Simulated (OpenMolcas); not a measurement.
Run report: Pb³⁺, multiconfigurational calculation

System: Pb³⁺.
Method: state-averaged SS-CASPT2, IPEA shift 0, imaginary shift 0.1 hartree, closed shells 5d correlated, active space 1 electron in the shells 6s 6p, basis ANO-R2, X2C scalar Hamiltonian, spin-orbit coupling by RASSI with atomic mean-field integrals (OpenMolcas).

Input file:
```
&GATEWAY
Coord
1

Pb 0.0 0.0 0.0
Basis=ANO-R2
Group=XYZ
NoMove
AngMom=0.0 0.0 0.0
AMFI
&SEWARD
&RASSCF
FileOrb=start.orb
Symmetry=1
Spin=2
nActEl=1 0 0
Inactive=20 19
Ras2=1 3
CIRoot=1 1 1
SDav=1
CIMx=300
Iter=120 100
PrWF=0.3
OrbListing=Nothing
MaxOrb=0
Atom
>>> COPY $Project.JobIph JOB001
&RASSCF
FileOrb=start.orb
Symmetry=2
Spin=2
nActEl=1 0 0
Inactive=20 19
Ras2=1 3
CIRoot=3 3 1
SDav=3
CIMx=300
Iter=120 100
PrWF=0.3
OrbListing=Nothing
MaxOrb=0
Atom
>>> COPY $Project.JobIph JOB002
&RASSI
NrOfJobIphs=2 1 3
1
1 2 3
IphNames
JOB001
JOB002
EJob
SpinOrbit
DIPRint=1.0
SOCoupling=1000.0
Subsets=2
MEES
Property=10
'ANGMOM' 1 'ANGMOM' 2 'ANGMOM' 3 'MLTPL  1' 1 'MLTPL  1' 2 'MLTPL  1' 3
'AMFI' 1 'AMFI' 2 'AMFI' 3 'MLTPL  2' 6
SOProperty=3
'ANGMOM' 1 'ANGMOM' 2 'ANGMOM' 3
>>> COPY JOB001 $Project.JobIph
&CASPT2
Multistate=1 1
Frozen=15 19
IPEA=0.0
Imaginary=0.1
MaxIter=60
WThr=0.0 0.3 0.05
PrWF=0.5
NoMix
>>> COPY JOB002 $Project.JobIph
&CASPT2
Multistate=3 1 2 3
Frozen=15 19
IPEA=0.0
Imaginary=0.1
MaxIter=60
WThr=0.0 0.3 0.05
PrWF=0.5
NoMix
```

The file start.orb holds starting orbitals from an earlier step. A driver script formed the levels outside the program, from RASSI's spin-orbit matrix and the CASPT2 energies (for multi-state variants, the effective Hamiltonian), averaged over the components of each term or state. The log and the time are those of the CASPT2 step.

Log (extracts):
```
--- CASPT2 ---
Orbital specifications:
      -----------------------

      Symmetry species                           1   2
                                                ag  au
      Frozen orbitals                           15  19
      Inactive orbitals                          5   0
      Active orbitals                            1   3
      Secondary orbitals                        21  20
      Deleted orbitals                           0   0
      Number of basis functions                 42  42
Type of calculation                        SS-CASPT2
      Fock operator                              state-specific
      IPEA shift                                 0.00
      Real shift                                 0.00
      Imaginary shift                            0.10
      The input orbitals will be transformed to quasi-canonical
Reference energy:      -20878.3241674446
      E2 (Non-variational):      -0.3542688138
      Shift correction:          -0.0001316427
      E2 (Variational):          -0.3544004565
      Total energy:          -20878.6785679011
      Residual norm:              0.0000001522
      Reference weight:           0.94039
      Contributions to the CASPT2 correlation energy
      Active & Virtual Only:         -0.0000000000
      One Inactive Excited:          -0.0607222284
      Two Inactive Excited:          -0.2935465855
::    CASPT2 Root  1     Total energy: -20878.67856790
--- CASPT2 ---
Orbital specifications:
      -----------------------

      Symmetry species                           1   2
                                                ag  au
      Frozen orbitals                           15  19
      Inactive orbitals                          5   0
      Active orbitals                            1   3
      Secondary orbitals                        21  20
      Deleted orbitals                           0   0
      Number of basis functions                 42  42
Type of calculation                        MS-CASPT2
      Fock operator                              state-specific
      IPEA shift                                 0.00
      Real shift                                 0.00
      Imaginary shift                            0.10
      The input orbitals will be transformed to quasi-canonical
Reference energy:      -20877.9281788216
      E2 (Non-variational):      -0.3377795618
      Shift correction:          -0.0001472547
      E2 (Variational):          -0.3379268165
      Total energy:          -20878.2661056381
      Residual norm:              0.0000002458
      Reference weight:           0.94211
      Contributions to the CASPT2 correlation energy
      Active & Virtual Only:         -0.0000000000
      One Inactive Excited:          -0.0443411809
      Two Inactive Excited:          -0.2934383809
Reference energy:      -20877.9281788216
      E2 (Non-variational):      -0.3377795618
      Shift correction:          -0.0001472547
      E2 (Variational):          -0.3379268165
      Total energy:          -20878.2661056381
      Residual norm:              0.0000002458
      Reference weight:           0.94211
      Contributions to the CASPT2 correlation energy
      Active & Virtual Only:         -0.0000000000
      One Inactive Excited:          -0.0443411809
      Two Inactive Excited:          -0.2934383809
::    CASPT2 Root  1     Total energy: -20878.26610564
::    CASPT2 Root  2     Total energy: -20878.26610564
::    CASPT2 Root  3     Total energy: -20878.26610564
::    MS-CASPT2 Root  1     Total energy: -20878.26610564
::    MS-CASPT2 Root  2     Total energy: -20878.26610564
::    MS-CASPT2 Root  3     Total energy: -20878.26610564
```

Spin-orbit levels, grouped by J and assigned:

| Configuration | Level | E (eV) | LS purity (%) | Landé g |
| --- | --- | --- | --- | --- |
| 6s | ²S₁/₂ | 0 | 100 | 2.002 |
| 6p | ²P°₁/₂ | 9.850 | 100 | 0.666 |
| 6p | ²P°₃/₂ | 11.91 | 100 | 1.334 |

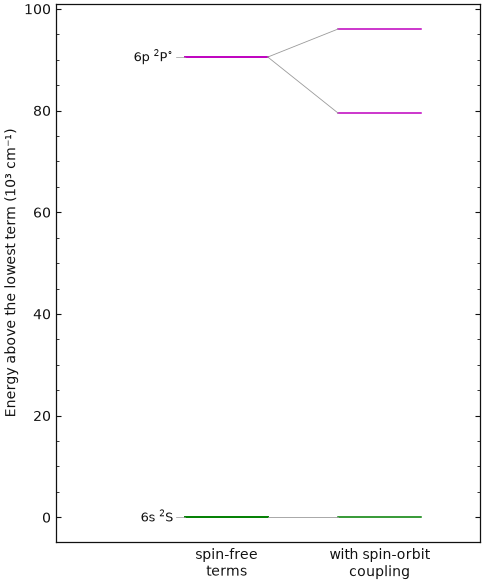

Fig. 1: Terms of Pb³⁺ (lead, Z = 82) without and with spin-orbit coupling; the J values are left off. 6s ²S (at 0) gives the one level J = 1/2; 6p ²P° (at 90,500 cm⁻¹) splits over 16,600 cm⁻¹ into J = 1/2, 3/2 from the bottom up (normal). The ground level lies 0 below the lowest term.

Key numbers:

| quantity | value |
| --- | --- |
| outcome | converged |
| lowest level | 6s ²S₁/₂ |
| first excited level | 6p ²P°₁/₂, 79,448 cm⁻¹ |
| energy of the lowest spin-free term | −20878.67857 hartree |
| energy of the lowest spin-orbit level | −20878.67857 hartree |
| CASPT2 correlation energy | −0.3544 hartree |
| largest spread among components of a term | 0.0 cm⁻¹ |
| lowest reference weight | 0.940 |
| hardware | 1 CPU thread, shared host |
| wall time | 0.93 s |

Remarks:

The run is of multi-state type; this report uses its single-state energies. Caveats: spin-orbit splittings of 6p ions too small.
